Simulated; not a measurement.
# LaAu3 (Fm-3m): frozen displacement of one atom from a Python script

A script is to give a frozen displacement of one atom; the system is LaAu3 (Fm-3m).

Program: an electronic-structure code, driven from Python. Level of theory: DFT LDA, plane waves, PAW. These are calculated values, not measurements.

### 1 The system

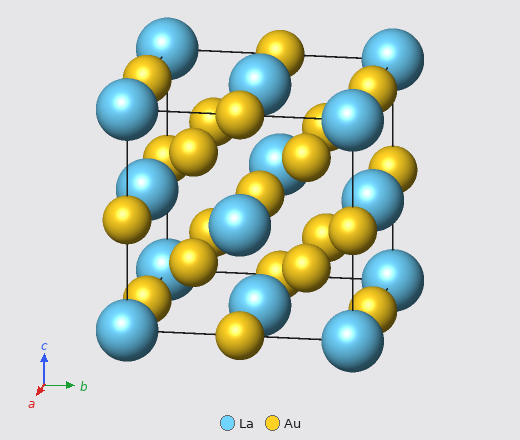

The structure that the script starts from, seen slightly off an axis (lanthanum blue, gold amber). The cell is the conventional one. Atoms on cell faces are repeated.

No structure file is read: the coordinates are typed or built in the script.

### 2 The script

Input file run_push.py:

```python
# -*- coding: utf-8 -*-
import warnings

import dft
from ase import Atoms
import numpy as np


def main():
    warnings.simplefilter("ignore", dft.DeckWarning)

    atoms = Atoms(
        ["La", "Au", "Au", "Au"],
        scaled_positions=[
            (0.0, 0.0, 0.0),
            (0.25, 0.25, 0.25),
            (0.75, 0.75, 0.75),
            (0.5, 0.5, 0.5),
        ],
        cell=[
            (0.0, 3.55197, 3.55197),
            (3.55197, 0.0, 3.55197),
            (3.55197, 3.55197, 0.0),
        ],
        pbc=True,
    )
    laau3 = dft.Crystal.from_ase(atoms)

    inverse = np.linalg.inv(np.array(laau3.lattice.vectors))
    home = np.array(laau3.sites[0].position)
    values = np.linspace(-0.05, 0.05, 5)
    energies, pulls = [], []
    for shift in values:
        moved = laau3.move(0, to=home + shift * inverse[0])
        calc = moved.calculation()
        calc = calc.basis(510).occupations("fermi_dirac")
        calc = calc.kpoints(5)
        calc = calc.functional("lda")
        calc = calc.forces()
        rep = calc.run().report
        energies.append(rep["free_energy_ev"])
        pulls.append(rep["forces_ev_ang"][0][0])

    print("shift (A)   dE (eV)   force along x (eV/A)")
    for shift, e, f in zip(values, energies, pulls):
        print(f"{shift:8.3f} {e - energies[2]:10.5f} {f:12.4f}")
    print(f"stiffness from energies {2 * np.polyfit(values, energies, 2)[0]:.3f}, from forces {-np.polyfit(values, pulls, 1)[0]:.3f} eV/A^2")


if __name__ == "__main__":
    main()
```

### 3 What the engine is handed

The package turns the script's settings into the engine's input (first run):

```yaml
crystal:
  lattice:
    - [0.0, 3.55197, 3.55197]
    - [3.55197, 0.0, 3.55197]
    - [3.55197, 3.55197, 0.0]
  atoms:
    - { symbol: La, position: [0.007038347733792795, -0.007038347733792797, -0.007038347733792797] }
    - { symbol: Au, position: [0.25, 0.25, 0.25] }
    - { symbol: Au, position: [0.7499999999999999, 0.7499999999999999, 0.7499999999999999] }
    - { symbol: Au, position: [0.5, 0.5, 0.5] }
basis:
  ecutwfc: 510.0
kpoints:
  mp_grid:
    grid: [5, 5, 5]
hamiltonian:
  xc: lda
scf:
  occupations:
    method: fermi_dirac
output:
  forces: true
```

### 4 Launch

The run is started by

```
$ python run_push.py
```

Output:

```text
shift (A)   dE (eV)   force along x (eV/A)
  -0.050    0.00637       0.2551
  -0.025    0.00159       0.1274
   0.000    0.00000      -0.0000
   0.025    0.00159      -0.1274
   0.050    0.00637      -0.2551
stiffness from energies 5.099, from forces 5.101 eV/A^2
```

Wall time 25 s (1 thread of Arm Neoverse V2, shared host); peak memory 0.45 GiB.

### 5 Inputs of later runs

The engine's inputs for some of the other runs:

Run 2, against run 1:

```diff
@@ -7 +7 @@
-    - { symbol: La, position: [0.007038347733792795, -0.007038347733792797, -0.007038347733792797] }
+    - { symbol: La, position: [0.0035191738668963976, -0.0035191738668963984, -0.0035191738668963984] }
```

Run 3, against run 1:

```diff
@@ -7 +7 @@
-    - { symbol: La, position: [0.007038347733792795, -0.007038347733792797, -0.007038347733792797] }
+    - { symbol: La, position: [0.0, 0.0, 0.0] }
```

Run 4, against run 1:

```diff
@@ -7 +7 @@
-    - { symbol: La, position: [0.007038347733792795, -0.007038347733792797, -0.007038347733792797] }
+    - { symbol: La, position: [-0.003519173866896399, 0.0035191738668963993, 0.0035191738668963993] }
```

### 6 The runs side by side

The 5 runs, in the order started:

```
run  shift of atom 1 from run 1 (Å)  energy from run 3 (meV/atom)  SCF cycles  CPU time (s)
  1                           0.000                          1.59           7           5.4
  2                           0.025                          0.40           7           5.4
  3                           0.050                          0.00           7           1.7
  4                           0.075                          0.40           7           5.5
  5                           0.100                          1.59           7           5.5
```

Energies are free energies F = E - TS of the smeared occupations. 

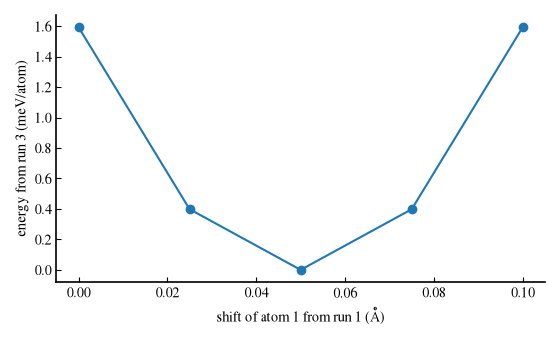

Energy against shift of atom 1 from run 1; lines join the points.

### 7 Outcome

```
                                    quantity          value
                               runs compared              5
                             range of energy  1.59 meV/atom
lowest point, shift of atom 1 from run 1 (Å)          0.050
```

**Reading.** The curvature of the energy gives 5.099 eV/Å² and the slope of the force 5.101 eV/Å², a positive curvature. Reading the output:
- The mesh is modest for a metal, so energies can be off by several to tens of meV an atom and pressures by half a GPa or more; differences at equal mesh fare better.
- In a metal a curvature from energy changes of a few meV or less hangs on mesh and smearing, in size and even in sign.
- Spin-orbit coupling, which matters for elements this heavy, is left out.
- This cell is a computed structure, which may not be the phase found in nature.
- All periodic images of the atom move with it, so the curvature is one diagonal element of the zone-centre force constants and no normal mode; a positive value doesn't exclude soft modes in which several atoms move.
